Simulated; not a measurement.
**RuO (singlet): one geometry, many settings**

Aim: run RuO (singlet) at one geometry under a spread of methods and options, and see what each costs and gives.

Computed with an electronic-structure code, Gaussian basis. Level: the settings change from run to run.

22 further runs of the same task are left out: 4 for a known fault of the program, 5 that didn't finish, 13 set aside as unsound or not needed.

## (1) The geometry

The geometry is a PBE0/def2-TZVP stationary point (not a proven minimum) of the parent state, kept for this charge and spin. No spin-orbit coupling is included. Elements past krypton take def2 core potentials.

2 atoms, charge 0, spin multiplicity 1.

Atoms are counted from 1 here; the program's logs count them from 0.

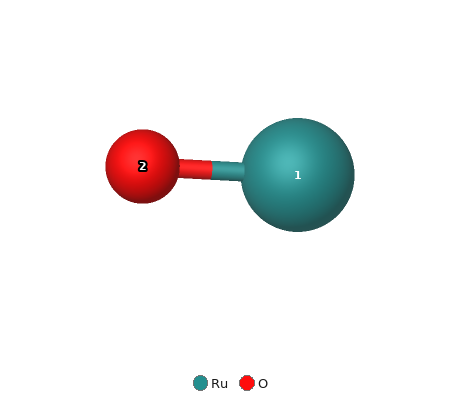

The structure; ruthenium teal, oxygen red; atoms are numbered from 1 in the order of the file.

## (2) MP2 on UHF/def2-SVPD

Contents of in.yaml:

```yaml
crystal:
  periodic: [false, false, false]
  atoms:
    - {symbol: Ru, position_ang: [0.000000, 0.000000, 0.000000]}
    - {symbol: O, position_ang: [0.000000, 0.000000, 1.666400]}
basis:
  gaussian: {orbitals: def2-SVPD}
magnetization: {spin_polarized: true, initial_magnetization: 0}
hamiltonian: {pseudopotentials: {relativity: none}}
correlation: {method: mp2, electrons: outside_noble_gas}
accuracy: high
```

The run is started by

```
> dft run in.yaml --threads 1 --pin off --events-out ev --progress --plain --max-ram 2393MiB
```

Standard output:

```text
Functional definition: HF
  name "HF"
  cite "Fock, Z. Phys. 61, 126 (1930) doi:10.1007/BF01340294"
  parent pbe
  exchange = exact_x
  correlation = 0
1027 factors; integrals over basis functions are off by at most 3.1e-9 eV
mean field evaluation 1: about -4589.0606 eV, gradient 1.8e1 eV
mean field evaluation 2: about -4589.1776 eV, gradient 1.8e1 eV
mean field evaluation 4: about -4590.4302 eV, gradient 6.0e0 eV
mean field evaluation 8: about -4590.7129 eV, gradient 6.1e-1 eV
mean field evaluation 16: about -4590.7388 eV, gradient 1.5e-5 eV
mean field evaluation 32: about -4592.5948 eV, gradient 7.1e-2 eV
mean field evaluation 64: about -4591.7179 eV, gradient 2.7e0 eV
mean field evaluation 96: about -4591.5902 eV, gradient 2.6e0 eV
mean field evaluation 128: about -4592.4472 eV, gradient 6.1e0 eV
mean field evaluation 160: about -4575.8515 eV, gradient 7.3e1 eV
mean field evaluation 192: about -4582.5769 eV, gradient 4.4e0 eV
mean field evaluation 224: about -4593.0738 eV, gradient 2.3e-1 eV
mean field evaluation 256: about -4591.0170 eV, gradient 4.7e-2 eV
mean field evaluation 288: about -4592.7845 eV, gradient 6.4e-1 eV
mean field evaluation 320: about -4582.6642 eV, gradient 2.5e1 eV
mean field evaluation 352: about -4591.2174 eV, gradient 1.1e1 eV
mean field evaluation 384: about -4593.0784 eV, gradient 6.8e-2 eV
mean field evaluation 416: about -4587.7946 eV, gradient 2.9e1 eV
mean field evaluation 448: about -4592.0341 eV, gradient 1.4e-6 eV
mean field evaluation 480: about -4592.2455 eV, gradient 1.6e0 eV
mean field evaluation 512: about -4592.7576 eV, gradient 6.7e-1 eV
mean field evaluation 544: about -4592.7858 eV, gradient 6.1e-4 eV
mean field evaluation 576: about -4592.7985 eV, gradient 7.0e-2 eV
mean field evaluation 608: about -4592.0852 eV, gradient 8.1e-1 eV
mean field evaluation 640: about -4588.7973 eV, gradient 2.1e1 eV
mean field evaluation 672: about -4592.9665 eV, gradient 2.2e0 eV
mean field evaluation 704: about -4592.9903 eV, gradient 5.3e-1 eV
mean field evaluation 736: about -4592.7212 eV, gradient 1.6e0 eV
mean field evaluation 768: about -4592.1941 eV, gradient 9.4e-1 eV
mean field evaluation 800: about -4592.7858 eV, gradient 5.2e-4 eV
mean field evaluation 832: about -4589.7411 eV, gradient 2.9e1 eV
mean field evaluation 864: about -4591.6522 eV, gradient 3.6e0 eV
mean field evaluation 896: about -4593.0205 eV, gradient 5.6e-2 eV
mean field evaluation 928: about -4592.7858 eV, gradient 2.7e-2 eV
mean field evaluation 960: about -4590.7388 eV, gradient 4.5e-8 eV
mean field -4593.08592691 eV, -168.7927945086 hartree, gradient 1.3e-8 eV, S^2 2.082635; 37 other end points of the search recorded, 0 dependent functions left out
5 core orbitals not correlated: weight in the atoms' cores, before any rotation towards them, 0.993 or more for the frozen orbitals, at most 0.005 for the correlated occupied ones
reference -4593.08592691 eV, -168.7927945086 hartree; 7, 7 occupied and 45, 45 virtual orbitals, 1027 factors
second order -9.91023339 eV of doubles, -0.00000000 eV of singles
Total energy: -4602.99616030 eV, -169.1569888683 hartree
```

Run time: 21 s. Hardware: 1 thread of Arm Neoverse V2, shared host.

From the report: ⟨S²⟩ of the determinant 2.083 (pure singlet: 0.00). The determinant is far from a pure spin state, so its energy mixes those of several spin states (harmless only where they are near-degenerate, as at dissociation).

## (3) CCSD on RHF/def2-TZVP

Contents of in.yaml:

```yaml
crystal:
  periodic: [false, false, false]
  atoms:
    - {symbol: Ru, position_ang: [0.000000, 0.000000, 0.000000]}
    - {symbol: O, position_ang: [0.000000, 0.000000, 1.666400]}
basis:
  gaussian: {orbitals: def2-TZVP}
magnetization: {spin_polarized: false}
correlation: {method: ccsd, electrons: valence, diis_vectors: 2}
accuracy: high
```

Same command.

Standard output:

```text
Functional definition: HF
  name "HF"
  cite "Fock, Z. Phys. 61, 126 (1930) doi:10.1007/BF01340294"
  parent pbe
  exchange = exact_x
  correlation = 0
1146 factors; integrals over basis functions are off by at most 3.3e-9 eV
mean field evaluation 1: about -4592.4170 eV, gradient 2.6e1 eV
mean field evaluation 2: about -4592.4253 eV, gradient 2.6e1 eV
mean field evaluation 4: about -4593.5710 eV, gradient 9.1e0 eV
mean field evaluation 8: about -4593.8573 eV, gradient 4.3e-1 eV
mean field evaluation 16: about -4593.8647 eV, gradient 6.5e-6 eV
mean field evaluation 32: about -4593.8659 eV, gradient 4.6e-1 eV
mean field evaluation 64: about -4594.5120 eV, gradient 2.4e-1 eV
mean field evaluation 96: about -4593.8647 eV, gradient 3.4e-3 eV
mean field evaluation 128: about -4569.9075 eV, gradient 6.9e1 eV
mean field evaluation 160: about -4594.5161 eV, gradient 3.7e-1 eV
mean field evaluation 192: about -4594.2716 eV, gradient 5.9e0 eV
mean field evaluation 224: about -4585.7534 eV, gradient 1.3e1 eV
mean field evaluation 256: about -4594.5126 eV, gradient 4.4e-9 eV
mean field evaluation 288: about -4578.2423 eV, gradient 7.9e-2 eV
mean field evaluation 320: about -4592.2749 eV, gradient 2.4e-4 eV
mean field evaluation 352: about -4592.2724 eV, gradient 6.9e-1 eV
mean field evaluation 384: about -4592.4484 eV, gradient 1.9e-1 eV
mean field evaluation 416: about -4590.4834 eV, gradient 3.8e1 eV
mean field evaluation 448: about -4592.4491 eV, gradient 1.8e-3 eV
mean field evaluation 480: about -4594.5117 eV, gradient 1.7e-1 eV
mean field evaluation 512: about -4592.4491 eV, gradient 4.8e-3 eV
mean field evaluation 544: about -4581.3425 eV, gradient 7.9e1 eV
mean field evaluation 576: about -4592.2749 eV, gradient 7.2e-4 eV
mean field evaluation 608: about -4585.8540 eV, gradient 8.7e-4 eV
mean field evaluation 640: about -4586.2604 eV, gradient 3.7e-3 eV
mean field evaluation 672: about -4594.5125 eV, gradient 3.9e-2 eV
mean field evaluation 704: about -4591.1888 eV, gradient 6.5e0 eV
mean field evaluation 736: about -4581.1774 eV, gradient 8.0e1 eV
mean field evaluation 768: about -4592.4487 eV, gradient 1.4e-1 eV
mean field evaluation 800: about -4594.5115 eV, gradient 2.2e-1 eV
mean field evaluation 832: about -4581.7288 eV, gradient 6.7e-1 eV
mean field evaluation 864: about -4592.1395 eV, gradient 2.5e1 eV
mean field evaluation 896: about -4579.0946 eV, gradient 1.7e0 eV
mean field evaluation 928: about -4594.5126 eV, gradient 1.3e-2 eV
mean field evaluation 960: about -4590.9133 eV, gradient 1.1e1 eV
mean field evaluation 992: about -4587.2957 eV, gradient 5.6e1 eV
mean field evaluation 1024: about -4575.5228 eV, gradient 7.5e1 eV
mean field -4594.51258732 eV, -168.8452233117 hartree, gradient 4.4e-9 eV, S^2 0.000000; 15 other end points of the search recorded, 0 dependent functions left out; unrestricted orbitals would lower it
mean field evaluation 1056: about -4594.6237 eV, gradient 3.8e0 eV
mean field evaluation 1088: about -4594.5120 eV, gradient 2.2e-1 eV
mean field evaluation 1120: about -4595.6732 eV, gradient 6.4e-1 eV
mean field evaluation 1152: about -4595.9256 eV, gradient 5.3e-1 eV
mean field evaluation 1184: about -4595.4893 eV, gradient 2.4e-3 eV
mean field evaluation 1216: about -4578.8910 eV, gradient 8.2e1 eV
mean field evaluation 1248: about -4589.9521 eV, gradient 6.2e-2 eV
mean field evaluation 1280: about -4594.6861 eV, gradient 5.2e0 eV
mean field evaluation 1312: about -4594.1603 eV, gradient 4.5e-1 eV
mean field evaluation 1344: about -4596.0676 eV, gradient 7.6e-1 eV
mean field evaluation 1376: about -4593.8647 eV, gradient 1.2e-3 eV
mean field evaluation 1408: about -4596.1620 eV, gradient 1.4e0 eV
mean field evaluation 1440: about -4596.0778 eV, gradient 2.1e0 eV
mean field evaluation 1472: about -4595.1989 eV, gradient 8.3e-1 eV
mean field evaluation 1504: about -4595.9076 eV, gradient 7.1e-1 eV
mean field evaluation 1536: about -4596.0240 eV, gradient 2.0e0 eV
mean field evaluation 1568: about -4595.1371 eV, gradient 8.2e-1 eV
mean field evaluation 1600: about -4592.1236 eV, gradient 1.2e1 eV
mean field evaluation 1632: about -4594.1294 eV, gradient 1.1e0 eV
mean field evaluation 1664: about -4594.2897 eV, gradient 7.3e-1 eV
determinant -4594.51258732 eV, -168.8452233117 hartree, with singles and doubles -4612.84271241 eV, -169.5188429838 hartree
determinant -4593.86466983 eV, -168.8214127830 hartree, with singles and doubles -4613.07588568 eV, -169.5274119435 hartree
determinant -4592.44911448 eV, -168.7693920832 hartree, with singles and doubles -4610.07708466 eV, -169.4172080388 hartree
determinant -4592.27485260 eV, -168.7629880772 hartree, with singles and doubles -4611.11760925 eV, -169.4554466121 hartree
determinant -4594.51258732 eV, -168.8452233117 hartree, with singles and doubles -4612.85429580 eV, -169.5192686656 hartree
determinant -4593.86466983 eV, -168.8214127830 hartree, with singles and doubles -4613.10561841 eV, -169.5285046011 hartree
unrestricted determinant -4596.17754821 eV, -168.9064094957 hartree, S^2 2.0798
1 core orbitals not correlated: weight in the atoms' cores, before any rotation towards them, 1.000 or more for the frozen orbitals, at most 0.000 for the correlated occupied ones
reference -4593.86466983 eV, -168.8214127830 hartree; 11, 11 occupied and 59, 59 virtual orbitals, 1146 factors
second order -20.67342928 eV of doubles, -0.00000000 eV of singles
cycle   1  -19.24094509 eV  change    3.5e-6 eV  update   2.8e-6
cycle   2  -19.24094521 eV  change   -1.3e-7 eV  update   2.0e-6
cycle   3  -19.24094516 eV  change    5.0e-8 eV  update   1.1e-6
cycle   4  -19.24094288 eV  change    2.3e-6 eV  update   4.2e-7
cycle   5  -19.24094380 eV  change   -9.2e-7 eV  update   3.9e-7
cycle   6  -19.24094348 eV  change    3.1e-7 eV  update   2.7e-7
cycle   7  -19.24094347 eV  change    1.3e-8 eV  update   1.6e-7
cycle   8  -19.24094316 eV  change    3.1e-7 eV  update   1.4e-7
cycle   9  -19.24094328 eV  change   -1.2e-7 eV  update   8.9e-8
cycle  10  -19.24094305 eV  change    2.3e-7 eV  update   6.1e-8
cycle  11  -19.24094303 eV  change    2.0e-8 eV  update   4.6e-8
cycle  12  -19.24094307 eV  change   -4.3e-8 eV  update   2.4e-8
cycle  13  -19.24094302 eV  change    5.3e-8 eV  update   2.2e-8
cycle  14  -19.24094306 eV  change   -4.9e-8 eV  update   1.5e-8
cycle  15  -19.24094302 eV  change    4.0e-8 eV  update   1.2e-8
cycle  16  -19.24094301 eV  change    1.1e-8 eV  update   6.2e-9
cycle  17  -19.24094302 eV  change   -9.3e-9 eV  update   3.9e-9
cycle  18  -19.24094301 eV  change    7.6e-9 eV  update   2.2e-9
cycle  19  -19.24094302 eV  change   -4.7e-9 eV  update   1.5e-9
cycle  20  -19.24094302 eV  change    2.6e-9 eV  update   1.1e-9
cycle  21  -19.24094302 eV  change    1.3e-9 eV  update  5.7e-10
WARN: the results are in doubt because among natural orbitals full CI differs from the method by -0.480 eV
Total energy: -4613.10561285 eV, -169.5285043968 hartree
In doubt: among natural orbitals full CI differs from the method by -0.480 eV
```

Wall time 47 s (1 thread of Arm Neoverse V2, shared host); peak memory 0.29 GiB.

From the report: correlation -19.2409 eV; T1 0.070; largest double amplitude 0.08. The program marks this result as in doubt; its last lines say why.

## (4) BCCD on RHF/def2-TZVP

in.yaml: that of step 3 with these lines changed.

```diff
@@ -8,3 +8,3 @@
 magnetization: {spin_polarized: false}
-correlation: {method: ccsd, electrons: valence, diis_vectors: 2}
-accuracy: high
+correlation: {method: bccd, electrons: outside_noble_gas, diis_vectors: 1}
+output: {forces: true}
```

Launched as before.

Standard output:

```text
Functional definition: HF
  name "HF"
  cite "Fock, Z. Phys. 61, 126 (1930) doi:10.1007/BF01340294"
  parent pbe
  exchange = exact_x
  correlation = 0
580 factors; integrals over basis functions are off by at most 4.9e-4 eV
mean field evaluation 1: about -4592.4165 eV, gradient 2.6e1 eV
mean field evaluation 2: about -4592.4246 eV, gradient 2.6e1 eV
mean field evaluation 4: about -4593.5710 eV, gradient 9.1e0 eV
mean field evaluation 8: about -4593.8571 eV, gradient 4.3e-1 eV
mean field evaluation 16: about -4593.8646 eV, gradient 7.3e-6 eV
mean field evaluation 32: about -4594.4907 eV, gradient 7.3e-1 eV
mean field evaluation 64: about -4593.8646 eV, gradient 1.7e-3 eV
mean field evaluation 96: about -4592.4648 eV, gradient 1.5e-1 eV
mean field evaluation 128: about -4593.3865 eV, gradient 4.9e0 eV
mean field evaluation 160: about -4594.5125 eV, gradient 9.5e-2 eV
mean field evaluation 192: about -4594.5122 eV, gradient 5.7e-1 eV
mean field evaluation 224: about -4592.3341 eV, gradient 3.8e0 eV
mean field evaluation 256: about -4592.2411 eV, gradient 1.2e0 eV
mean field evaluation 288: about -4586.9327 eV, gradient 2.2e1 eV
mean field evaluation 320: about -4593.2351 eV, gradient 2.8e0 eV
mean field evaluation 352: about -4592.2751 eV, gradient 1.9e-1 eV
mean field evaluation 384: about -4592.3596 eV, gradient 2.9e0 eV
mean field evaluation 416: about -4587.3909 eV, gradient 2.1e1 eV
mean field evaluation 448: about -4582.2599 eV, gradient 5.0e0 eV
mean field evaluation 480: about -4592.4685 eV, gradient 2.6e0 eV
mean field evaluation 512: about -4592.2546 eV, gradient 1.1e0 eV
mean field evaluation 544: about -4585.8540 eV, gradient 7.3e-4 eV
mean field evaluation 576: about -4586.5591 eV, gradient 5.1e0 eV
mean field evaluation 608: about -4586.2603 eV, gradient 1.5e-3 eV
mean field evaluation 640: about -4594.5124 eV, gradient 3.9e-2 eV
mean field evaluation 672: about -4577.6599 eV, gradient 3.6e1 eV
mean field evaluation 704: about -4592.2748 eV, gradient 1.4e-3 eV
mean field evaluation 736: about -4589.4396 eV, gradient 2.7e1 eV
mean field evaluation 768: about -4593.5947 eV, gradient 4.8e0 eV
mean field evaluation 800: about -4579.1399 eV, gradient 5.7e-1 eV
mean field evaluation 832: about -4594.5125 eV, gradient 1.3e-2 eV
mean field evaluation 864: about -4590.8736 eV, gradient 1.1e1 eV
mean field evaluation 896: about -4575.7641 eV, gradient 7.8e-4 eV
mean field evaluation 928: about -4579.3491 eV, gradient 5.3e1 eV
mean field evaluation 960: about -4584.8236 eV, gradient 2.5e1 eV
mean field evaluation 992: about -4593.8172 eV, gradient 1.9e0 eV
mean field evaluation 1024: about -4594.5125 eV, gradient 8.2e-4 eV
mean field evaluation 1056: about -4594.5125 eV, gradient 3.1e-3 eV
mean field evaluation 1088: about -4592.4490 eV, gradient 1.0e-2 eV
mean field evaluation 1120: about -4585.8540 eV, gradient 9.0e-4 eV
mean field evaluation 1152: about -4592.4491 eV, gradient 6.2e-4 eV
mean field -4594.51251204 eV, -168.8452205450 hartree, gradient 1.9e-6 eV, S^2 0.000000; 14 other end points of the search recorded, 0 dependent functions left out; unrestricted orbitals would lower it
mean field evaluation 1184: about -4595.2316 eV, gradient 6.0e0 eV
mean field evaluation 1216: about -4593.6408 eV, gradient 2.3e0 eV
mean field evaluation 1248: about -4593.8623 eV, gradient 1.8e-1 eV
mean field evaluation 1280: about -4595.3346 eV, gradient 7.8e0 eV
mean field evaluation 1312: about -4590.5723 eV, gradient 1.2e1 eV
mean field evaluation 1344: about -4596.1762 eV, gradient 1.5e-1 eV
mean field evaluation 1376: about -4595.4893 eV, gradient 6.3e-3 eV
mean field evaluation 1408: about -4577.1394 eV, gradient 8.1e1 eV
mean field evaluation 1440: about -4596.1665 eV, gradient 1.6e-1 eV
mean field evaluation 1472: about -4594.1828 eV, gradient 1.3e-2 eV
mean field evaluation 1504: about -4595.9224 eV, gradient 2.0e-4 eV
mean field evaluation 1536: about -4595.4386 eV, gradient 6.1e0 eV
mean field evaluation 1568: about -4594.7428 eV, gradient 3.1e0 eV
mean field evaluation 1600: about -4596.1722 eV, gradient 2.2e-1 eV
mean field evaluation 1632: about -4596.1589 eV, gradient 7.9e-1 eV
mean field evaluation 1664: about -4595.8535 eV, gradient 5.7e-1 eV
mean field evaluation 1696: about -4593.8304 eV, gradient 1.1e0 eV
mean field evaluation 1728: about -4596.1755 eV, gradient 3.6e-1 eV
mean field evaluation 1760: about -4594.5125 eV, gradient 7.9e-5 eV
mean field evaluation 1792: about -4590.0659 eV, gradient 1.5e1 eV
determinant -4594.51251204 eV, -168.8452205450 hartree, with singles and doubles -4607.33657296 eV, -169.3164960915 hartree
determinant -4593.86460189 eV, -168.8214102861 hartree, with singles and doubles -4607.34665232 eV, -169.3168665009 hartree
determinant -4592.44905054 eV, -168.7693897336 hartree, with singles and doubles -4604.62289717 eV, -169.2167703453 hartree
determinant -4592.27481274 eV, -168.7629866126 hartree, with singles and doubles -4605.42942670 eV, -169.2464097591 hartree
determinant -4594.51251204 eV, -168.8452205450 hartree, with singles and doubles -4607.30704637 eV, -169.3154110090 hartree
determinant -4593.86460189 eV, -168.8214102861 hartree, with singles and doubles -4607.34057232 eV, -169.3166430651 hartree
unrestricted determinant -4596.17748473 eV, -168.9064071629 hartree, S^2 2.0798
5 core orbitals not correlated: weight in the atoms' cores, before any rotation towards them, 0.993 or more for the frozen orbitals, at most 0.004 for the correlated occupied ones
reference -4593.86460189 eV, -168.8214102861 hartree; 7, 7 occupied and 59, 59 virtual orbitals, 580 factors
second order -14.51258956 eV of doubles, -0.00000000 eV of singles
cycle   1  -12.87823161 eV  change    6.0e-1 eV  update   1.0e-1
cycle   2  -13.24420505 eV  change   -3.7e-1 eV  update   6.6e-2
cycle   3  -13.28354069 eV  change   -3.9e-2 eV  update   1.2e-2
cycle   4  -13.24742940 eV  change    3.6e-2 eV  update   6.5e-3
cycle   5  -13.26455047 eV  change   -1.7e-2 eV  update   6.1e-3
cycle   6  -13.26164264 eV  change    2.9e-3 eV  update   4.0e-3
cycle   7  -13.26834951 eV  change   -6.7e-3 eV  update   4.2e-3
cycle   8  -13.26587660 eV  change    2.5e-3 eV  update   3.0e-3
cycle   9  -13.26968957 eV  change   -3.8e-3 eV  update   2.8e-3
cycle  10  -13.26779906 eV  change    1.9e-3 eV  update   2.2e-3
cycle  11  -13.26982886 eV  change   -2.0e-3 eV  update   2.1e-3
cycle  12  -13.26913528 eV  change    6.9e-4 eV  update   1.6e-3
cycle  13  -13.27088163 eV  change   -1.7e-3 eV  update   1.5e-3
cycle  14  -13.26990254 eV  change    9.8e-4 eV  update   1.1e-3
cycle  15  -13.27079634 eV  change   -8.9e-4 eV  update   1.1e-3
cycle  16  -13.27038872 eV  change    4.1e-4 eV  update   8.0e-4
cycle  17  -13.27132752 eV  change   -9.4e-4 eV  update   7.6e-4
cycle  18  -13.27081626 eV  change    5.1e-4 eV  update   5.9e-4
cycle  19  -13.27123680 eV  change   -4.2e-4 eV  update   5.4e-4
cycle  20  -13.27098693 eV  change    2.5e-4 eV  update   4.2e-4
cycle  21  -13.27147635 eV  change   -4.9e-4 eV  update   4.0e-4
cycle  22  -13.27122392 eV  change    2.5e-4 eV  update   3.1e-4
cycle  23  -13.27143609 eV  change   -2.1e-4 eV  update   2.8e-4
cycle  24  -13.27128017 eV  change    1.6e-4 eV  update   2.2e-4
cycle  25  -13.27152556 eV  change   -2.5e-4 eV  update   2.1e-4
cycle  26  -13.27140520 eV  change    1.2e-4 eV  update   1.6e-4
cycle  27  -13.27152126 eV  change   -1.2e-4 eV  update   1.5e-4
cycle  28  -13.27142520 eV  change    9.6e-5 eV  update   1.2e-4
cycle  29  -13.27154501 eV  change   -1.2e-4 eV  update   1.1e-4
cycle  30  -13.27148694 eV  change    5.8e-5 eV  update   8.7e-5
cycle  31  -13.27155586 eV  change   -6.9e-5 eV  update   7.9e-5
cycle  32  -13.27149667 eV  change    5.9e-5 eV  update   6.4e-5
cycle  33  -13.27155503 eV  change   -5.8e-5 eV  update   6.1e-5
cycle  34  -13.27152539 eV  change    3.0e-5 eV  update   4.7e-5
cycle  35  -13.27156747 eV  change   -4.2e-5 eV  update   4.3e-5
cycle  36  -13.27153345 eV  change    3.4e-5 eV  update   3.5e-5
cycle  37  -13.27156100 eV  change   -2.8e-5 eV  update   3.3e-5
cycle  38  -13.27154478 eV  change    1.6e-5 eV  update   2.6e-5
cycle  39  -13.27157011 eV  change   -2.5e-5 eV  update   2.4e-5
cycle  40  -13.27155163 eV  change    1.8e-5 eV  update   2.0e-5
cycle  41  -13.27156544 eV  change   -1.4e-5 eV  update   1.8e-5
cycle  42  -13.27155455 eV  change    1.1e-5 eV  update   1.4e-5
cycle  43  -13.27156970 eV  change   -1.5e-5 eV  update   1.4e-5
cycle  44  -13.27156011 eV  change    9.6e-6 eV  update   1.1e-5
cycle  45  -13.27156726 eV  change   -7.1e-6 eV  update   9.8e-6
cycle  46  -13.27156100 eV  change    6.3e-6 eV  update   8.0e-6
cycle  47  -13.27156930 eV  change   -8.3e-6 eV  update   7.5e-6
cycle  48  -13.27156388 eV  change    5.4e-6 eV  update   6.1e-6
cycle  49  -13.27156801 eV  change   -4.1e-6 eV  update   5.4e-6
cycle  50  -13.27156407 eV  change    3.9e-6 eV  update   4.4e-6
cycle  51  -13.27156860 eV  change   -4.5e-6 eV  update   4.2e-6
cycle  52  -13.27156618 eV  change    2.4e-6 eV  update   3.3e-6
cycle  53  -13.27156876 eV  change   -2.6e-6 eV  update   2.9e-6
cycle  54  -13.27156607 eV  change    2.7e-6 eV  update   2.5e-6
cycle  55  -13.27156837 eV  change   -2.3e-6 eV  update   2.3e-6
cycle  56  -13.27156690 eV  change    1.5e-6 eV  update   1.9e-6
cycle  57  -13.27156885 eV  change   -1.9e-6 eV  update   1.7e-6
WARN: the results are in doubt because among natural orbitals full CI differs from the method by -0.624 eV
the calculation of the forces begins
Total energy: -4607.13617074 eV, -169.3091314455 hartree
Atom 0 at     0.000000     0.000000     0.000000 Å, force    -0.000000     0.000000     2.662660 eV/Å
Atom 1 at     0.000000     0.000000     1.666400 Å, force     0.000000     0.000000    -2.662660 eV/Å
Dipole moment:    -0.000000     0.000000    -0.768430 e Å
In doubt: among natural orbitals full CI differs from the method by -0.624 eV
```

It took 35 s on 1 thread of Arm Neoverse V2, shared host; peak memory 0.26 GiB.

From the report: correlation -13.2716 eV; largest double amplitude 0.06. The program marks this result as in doubt; its last lines say why.

(Part 1 of 2 ends here.)
